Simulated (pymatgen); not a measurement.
# Site occupancy in a powder pattern: Ce for Ti in TiMnO₃

TiMnO₃, orthorhombic, space group Pnma (No. 62); a = 5.398 Å, b = 7.561 Å and c = 5.206 Å (computed by DFT). Kinematic patterns for neutrons of 1.225 Å, with 30 % of the Ti atoms replaced at random by Ce. Each pattern is scaled to its strongest line.

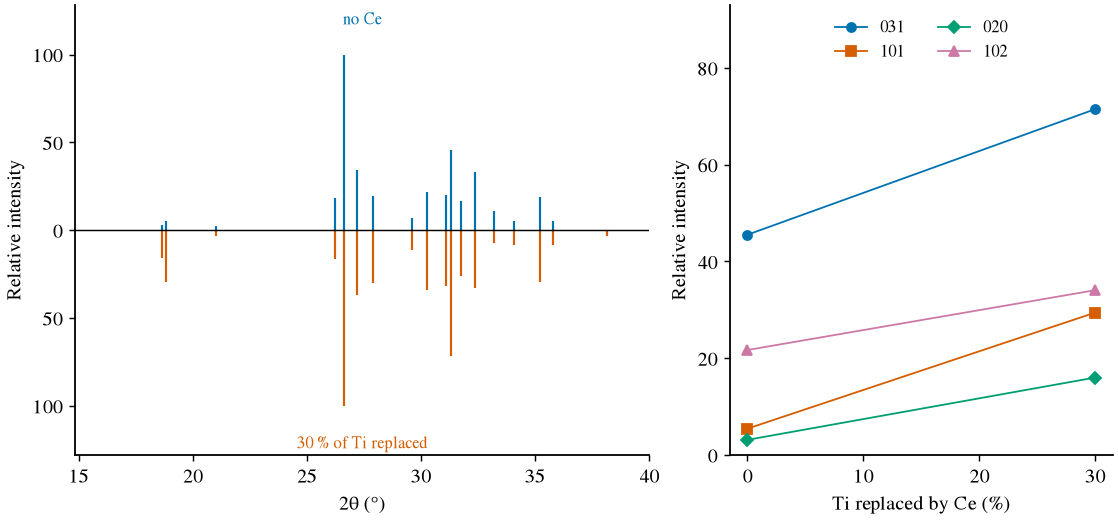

(031) at 31.33° changes most, from 46 % of the strongest line to 71 %. The cell was kept fixed, so the lines stay where they are; in a real solid solution the lattice constants would change too and shift them. The run says nothing on whether this crystal structure is the stable one.

Run times and hardware (pymatgen, neutron powder pattern, TiMnO3): 2 runs, 1.4 s each, on 1 thread of Arm Neoverse V1, shared host.
